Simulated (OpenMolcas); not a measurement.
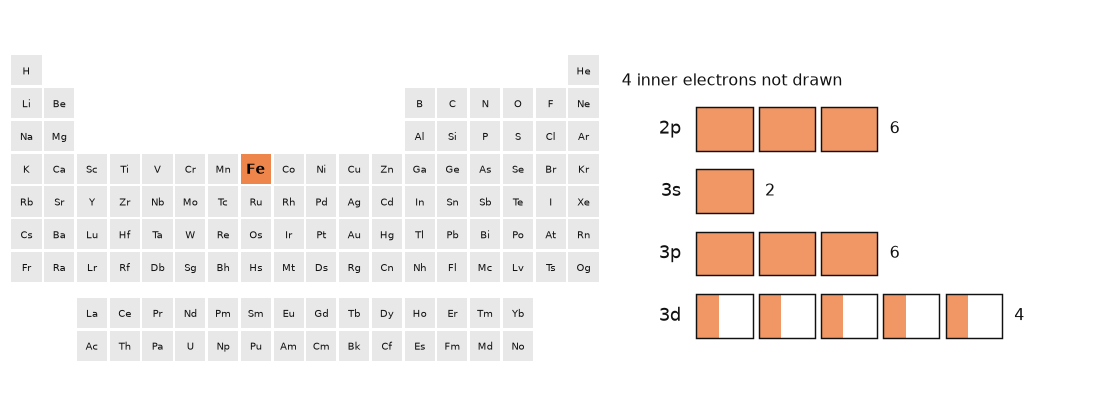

Left, the place of iron in the periodic table; right, the outer shells of the leading configuration of the lowest level: a box for each of the 2l + 1 orbitals, shaded by the share of the shell that is filled, with the electron count at the right.

Fe⁴⁺: multiconfigurational calculation (part 1 of 2)

- system: Fe⁴⁺, among 6 point charges of −2 e at 2.1 Å, trigonal antiprism (D3d), axial distortion 1.07, whose field is part of the energies.
- method: state-averaged CASSCF, active space 4 electrons in the shell 3d, basis ANO-RCC-VDZP, DKH2 scalar Hamiltonian, spin-orbit coupling by RASSI with atomic mean-field integrals (OpenMolcas)

**Input**
```
&GATEWAY
Coord
1

Fe 0.0 0.0 0.0
Basis=ANO-RCC-VDZP
Group=XYZ
NoMove
AngMom=0.0 0.0 0.0
AMFI
XField
3 Angstrom 0
0.000000 1.791828 1.095149 -2.000000
1.551769 -0.895914 1.095149 -2.000000
1.551769 0.895914 -1.095149 -2.000000
&SEWARD
&RASSCF
FileOrb=start.orb
Symmetry=1
Spin=5
nActEl=4 0 0
Inactive=3 6
Ras2=5 0
CIRoot=5 5 1
SDav=5
CIMx=300
Iter=120 100
PrWF=0.3
OrbListing=Nothing
MaxOrb=0
>>> COPY $Project.JobIph JOB001
&RASSCF
FileOrb=start.orb
Symmetry=1
Spin=3
nActEl=4 0 0
Inactive=3 6
Ras2=5 0
CIRoot=45 45 1
SDav=45
CIMx=300
Iter=120 100
PrWF=0.3
OrbListing=Nothing
MaxOrb=0
>>> COPY $Project.JobIph JOB002
&RASSCF
FileOrb=start.orb
Symmetry=1
Spin=1
nActEl=4 0 0
Inactive=3 6
Ras2=5 0
CIRoot=50 50 1
SDav=50
CIMx=300
Iter=120 100
PrWF=0.3
OrbListing=Nothing
MaxOrb=0
>>> COPY $Project.JobIph JOB003
&RASSI
NrOfJobIphs=3 5 45 50
1 2 3 4 5
1 2 3 4 5 6 7 8 9 10 11 12 13 14 15 16 17 18 19 20 21 22 23 24 25 26 27
28 29 30 31 32 33 34 35 36 37 38 39 40 41 42 43 44 45
1 2 3 4 5 6 7 8 9 10 11 12 13 14 15 16 17 18 19 20 21 22 23 24 25 26 27
28 29 30 31 32 33 34 35 36 37 38 39 40 41 42 43 44 45 46 47 48 49 50
IphNames
JOB001
JOB002
JOB003
EJob
SpinOrbit
DIPRint=1.0
SOCoupling=1000.0
Subsets=2
Property=9
'ANGMOM' 1 'ANGMOM' 2 'ANGMOM' 3 'MLTPL  1' 1 'MLTPL  1' 2 'MLTPL  1' 3
'AMFI' 1 'AMFI' 2 'AMFI' 3
SOProperty=3
'ANGMOM' 1 'ANGMOM' 2 'ANGMOM' 3
```

The file start.orb holds starting orbitals from an earlier step. A driver script formed the levels outside the program, from RASSI's spin-orbit matrix and the active-space energies, averaged over the components of each term or state.

Hardware: 1 thread of Arm Neoverse V2, 24 GiB of memory available, shared host.

Launched with:
```bash
OMP_NUM_THREADS=1 MOLCAS_MEM=1689 MOLCAS_PROJECT=a pymolcas a.inp > a.log  # once for each step of the input, in one work folder
```

**Output (extracts)**
```
--- SEWARD ---
Basis set label: FE.ANO-RCC...5S4P2D1F.

      Electronic valence basis set:
      ------------------
      Associated Effective Charge  26.000000 au
      Associated Actual Charge     26.000000 au
      Nuclear Model: Point charge

      Shell  nPrim  nBasis  Cartesian Spherical Contaminant
         s      21       5        X
         p      15       4        X
         d      10       2                 X
         f       6       1                 X
                  Relativistic Douglas-Kroll-Hess integrals:
                    - DKH order of Hamiltonian: 2
                    - DKH order of Properties : 0
                  Atomic mean-field integrals
--- RASSCF ---
Wave function specifications:
      -----------------------------

      Number of closed shell electrons          18
      Number of electrons in active shells       4
      Max number of holes in RAS1 space          0
      Max nr of electrons in RAS3 space          0
      Number of inactive orbitals                9
      Number of active orbitals                  5
      Number of secondary orbitals              20
      Spin quantum number                      2.0
      State symmetry                             1
Orbital specifications:
      -----------------------

      Symmetry species                           1   2
                                                ag  au
      Frozen orbitals                            0   0
      Inactive orbitals                          3   6
      Active orbitals                            5   0
      RAS1 orbitals                              0   0
      RAS2 orbitals                              5   0
      RAS3 orbitals                              0   0
      Secondary orbitals                         7  13
      Deleted orbitals                           0   0
      Number of basis functions                 15  19
      Number of CSFs                             5
      Number of root(s) required                 5
      Iter CI   SX   CI       RASSCF       Energy    max ROT     max BLB   max BLB  Level Ln srch  Step   QN
          iter iter root      energy       change     param      element    value   shift minimum  type update
 Nr of preliminary CI iterations:   1
      Total energies have been shifted. Add                -1000.00 au
        1   1    6    0  -279.00491957    0.00E+00   2.32E-01*   4  10 2 -6.53E-01*  0.00   0.00    SX    NO
        2   1    6    0  -279.57716428   -5.72E-01* -2.59E-02    6  12 2  2.39E-01*  0.00   0.00    SX    NO
        3   1    6    0  -279.59314332   -1.60E-02* -2.20E-02    4  10 2 -3.64E-02*  0.00   0.00    SX    NO
        4   1    6    0  -279.59483703   -1.69E-03* -9.37E-03    6  12 2  2.29E-02*  0.00   0.00    SX    NO
        5   1    5    0  -279.59518047   -3.43E-04*  3.04E-03    4  10 2 -1.01E-02*  0.00   0.68    QN   YES
        6   1    4    0  -279.59528039   -9.99E-05* -1.50E-04    4  10 2 -1.14E-04*  0.00   1.02    QN   YES
        7   1    4    0  -279.59528042   -3.59E-08*  8.34E-05    6  10 1  5.72E-05   0.00   0.80    QN   YES
        8   1    3    0  -279.59528043   -4.78E-09  -1.61E-05    6  10 1 -1.39E-05   0.00   0.78    QN   YES
      Convergence after  8 iterations
        9   1    3    0  -279.59528043   -5.44E-10  -1.61E-05    5  11 2 -1.10E-06   0.00   0.78    QN   YES
      Natural orbitals and occupation numbers for root  1
      sym 1:   1.000000   1.000000   1.000000   1.000000  -0.000000
      Natural orbitals and occupation numbers for root  2
      sym 1:   1.000000   0.000000   1.000000   1.000000   1.000000
      Natural orbitals and occupation numbers for root  3
      sym 1:   1.000000   1.000000   1.000000  -0.000000   1.000000
::    RASSCF root number  1 Total energy:  -1279.60164441
::    RASSCF root number  2 Total energy:  -1279.60164439
::    RASSCF root number  3 Total energy:  -1279.59264327
::    RASSCF root number  4 Total energy:  -1279.59264326
::    RASSCF root number  5 Total energy:  -1279.58782682
--- RASSCF ---
Wave function specifications:
      -----------------------------

      Number of closed shell electrons          18
      Number of electrons in active shells       4
      Max number of holes in RAS1 space          0
      Max nr of electrons in RAS3 space          0
      Number of inactive orbitals                9
      Number of active orbitals                  5
      Number of secondary orbitals              20
      Spin quantum number                      1.0
      State symmetry                             1
Orbital specifications:
      -----------------------

      Symmetry species                           1   2
                                                ag  au
      Frozen orbitals                            0   0
      Inactive orbitals                          3   6
      Active orbitals                            5   0
      RAS1 orbitals                              0   0
      RAS2 orbitals                              5   0
      RAS3 orbitals                              0   0
      Secondary orbitals                         7  13
      Deleted orbitals                           0   0
      Number of basis functions                 15  19
      Number of CSFs                            45
      Number of root(s) required                45
      Iter CI   SX   CI       RASSCF       Energy    max ROT     max BLB   max BLB  Level Ln srch  Step   QN
          iter iter root      energy       change     param      element    value   shift minimum  type update
 Nr of preliminary CI iterations:   1
      Total energies have been shifted. Add                -1000.00 au
        1   1    6    0  -279.40836825    0.00E+00  -1.48E-02    6  13 1 -1.72E-02*  0.00   0.00    SX    NO
        2   1    5    0  -279.40918586   -8.18E-04* -4.74E-03    6  10 2 -1.39E-02*  0.00   0.00    SX    NO
        3   1    5    0  -279.40928884   -1.03E-04* -2.36E-03    5  11 2  5.32E-03*  0.00   0.00    SX    NO
        4   1    5    0  -279.40930997   -2.11E-05* -1.07E-03    5  11 2 -2.54E-03*  0.00   0.00    SX    NO
        5   1    5    0  -279.40931448   -4.50E-06* -3.39E-04    4  12 2  1.16E-03*  0.00   0.68    QN   YES
        6   1    3    0  -279.40931570   -1.22E-06* -2.30E-05    6  10 1  1.11E-05   0.00   1.00    QN   YES
        7   1    3    0  -279.40931570   -1.29E-10  -8.95E-06    6  10 1 -7.06E-06   0.00   0.61    QN   YES
      Convergence after  7 iterations
        8   1    3    0  -279.40931570   -8.66E-11  -8.95E-06    4   9 2  1.13E-08   0.00   0.61    QN   YES
      Natural orbitals and occupation numbers for root  1
      sym 1:   1.399631   0.308619   0.991566   0.991566   0.308619
      Natural orbitals and occupation numbers for root  2
      sym 1:   1.308104   0.276863   1.004638   0.957950   0.452445
      Natural orbitals and occupation numbers for root  3
      sym 1:   0.940498   0.276494   1.025532   1.304413   0.453064
::    RASSCF root number  1 Total energy:  -1279.48168182
::    RASSCF root number  2 Total energy:  -1279.48033824
::    RASSCF root number  3 Total energy:  -1279.48033824
::    RASSCF root number  4 Total energy:  -1279.47737570
::    RASSCF root number  5 Total energy:  -1279.47737569
::    RASSCF root number  6 Total energy:  -1279.47450298
::    RASSCF root number  7 Total energy:  -1279.47245180
::    RASSCF root number  8 Total energy:  -1279.47245180
::    RASSCF root number  9 Total energy:  -1279.47228727
::    RASSCF root number 10 Total energy:  -1279.47195819
::    RASSCF root number 11 Total energy:  -1279.47195818
::    RASSCF root number 12 Total energy:  -1279.46454964
::    RASSCF root number 13 Total energy:  -1279.46053266
::    RASSCF root number 14 Total energy:  -1279.46053266
::    RASSCF root number 15 Total energy:  -1279.45927671
::    RASSCF root number 16 Total energy:  -1279.45715155
::    RASSCF root number 17 Total energy:  -1279.45553586
::    RASSCF root number 18 Total energy:  -1279.45553586
::    RASSCF root number 19 Total energy:  -1279.45087003
::    RASSCF root number 20 Total energy:  -1279.45087003
::    RASSCF root number 21 Total energy:  -1279.44927012
::    RASSCF root number 22 Total energy:  -1279.44650902
::    RASSCF root number 23 Total energy:  -1279.44329691
::    RASSCF root number 24 Total energy:  -1279.44329691
::    RASSCF root number 25 Total energy:  -1279.44215994
::    RASSCF root number 26 Total energy:  -1279.44201832
::    RASSCF root number 27 Total energy:  -1279.44201832
::    RASSCF root number 28 Total energy:  -1279.43704437
::    RASSCF root number 29 Total energy:  -1279.43704437
::    RASSCF root number 30 Total energy:  -1279.43670014
--- RASSCF ---
Wave function specifications:
      -----------------------------

      Number of closed shell electrons          18
      Number of electrons in active shells       4
      Max number of holes in RAS1 space          0
      Max nr of electrons in RAS3 space          0
      Number of inactive orbitals                9
      Number of active orbitals                  5
      Number of secondary orbitals              20
      Spin quantum number                      0.0
      State symmetry                             1
Orbital specifications:
      -----------------------

      Symmetry species                           1   2
                                                ag  au
      Frozen orbitals                            0   0
      Inactive orbitals                          3   6
      Active orbitals                            5   0
      RAS1 orbitals                              0   0
      RAS2 orbitals                              5   0
      RAS3 orbitals                              0   0
      Secondary orbitals                         7  13
      Deleted orbitals                           0   0
      Number of basis functions                 15  19
      Number of CSFs                            50
      Number of root(s) required                50
      Iter CI   SX   CI       RASSCF       Energy    max ROT     max BLB   max BLB  Level Ln srch  Step   QN
          iter iter root      energy       change     param      element    value   shift minimum  type update
 Nr of preliminary CI iterations:   1
      Total energies have been shifted. Add                -1000.00 au
        1   1    6    0  -279.31681436    0.00E+00  -4.94E-03    6  13 1 -5.79E-03*  0.00   0.00    SX    NO
        2   1    5    0  -279.31702772   -2.13E-04* -1.55E-03    6  10 2 -7.15E-03*  0.00   0.00    SX    NO
        3   1    5    0  -279.31705362   -2.59E-05* -7.72E-04    5  11 2  2.65E-03*  0.00   0.00    SX    NO
        4   1    5    0  -279.31705883   -5.21E-06* -3.47E-04    5  11 2 -1.26E-03*  0.00   0.00    SX    NO
        5   1    4    0  -279.31705992   -1.09E-06* -1.09E-04    4  12 2  5.71E-04*  0.00   0.69    QN   YES
        6   1    3    0  -279.31706021   -2.87E-07* -4.04E-06    6  10 1  1.96E-06   0.00   1.00    QN   YES
        7   1    3    0  -279.31706021   -1.46E-11  -1.45E-06    6  10 1 -1.10E-06   0.00   0.70    QN   YES
      Convergence after  7 iterations
        8   1    3    0  -279.31706021   -2.96E-12  -1.45E-06    4   9 2  9.93E-09   0.00   0.70    QN   YES
      Natural orbitals and occupation numbers for root  1
      sym 1:   1.345623   0.298955   0.298951   0.710850   1.345621
      Natural orbitals and occupation numbers for root  2
      sym 1:   1.389122   0.373304   0.262238   0.937511   1.037825
      Natural orbitals and occupation numbers for root  3
      sym 1:   1.099918   0.328843   0.296892   0.912049   1.362299
::    RASSCF root number  1 Total energy:  -1279.42086375
::    RASSCF root number  2 Total energy:  -1279.42083483
::    RASSCF root number  3 Total energy:  -1279.42083482
::    RASSCF root number  4 Total energy:  -1279.41990444
::    RASSCF root number  5 Total energy:  -1279.41990443
::    RASSCF root number  6 Total energy:  -1279.41707766
::    RASSCF root number  7 Total energy:  -1279.41540755
::    RASSCF root number  8 Total energy:  -1279.41346428
::    RASSCF root number  9 Total energy:  -1279.41346428
::    RASSCF root number 10 Total energy:  -1279.41152563
::    RASSCF root number 11 Total energy:  -1279.41152562
::    RASSCF root number 12 Total energy:  -1279.41037893
::    RASSCF root number 13 Total energy:  -1279.40899673
::    RASSCF root number 14 Total energy:  -1279.40864855
::    RASSCF root number 15 Total energy:  -1279.40864854
::    RASSCF root number 16 Total energy:  -1279.40443239
::    RASSCF root number 17 Total energy:  -1279.40132227
::    RASSCF root number 18 Total energy:  -1279.40132226
::    RASSCF root number 19 Total energy:  -1279.39672739
::    RASSCF root number 20 Total energy:  -1279.39652784
::    RASSCF root number 21 Total energy:  -1279.39652783
::    RASSCF root number 22 Total energy:  -1279.39350478
::    RASSCF root number 23 Total energy:  -1279.37067203
::    RASSCF root number 24 Total energy:  -1279.36221204
::    RASSCF root number 25 Total energy:  -1279.36221203
::    RASSCF root number 26 Total energy:  -1279.35485382
::    RASSCF root number 27 Total energy:  -1279.35134616
::    RASSCF root number 28 Total energy:  -1279.35134615
::    RASSCF root number 29 Total energy:  -1279.32297166
::    RASSCF root number 30 Total energy:  -1279.32111734
```

(Continued in part 2.) Outcome of the run: converged.

Timing: the OpenMolcas run behind this needed 19 s (wall time) on one thread of Arm Neoverse V2. The machine was shared, so the time is rough.
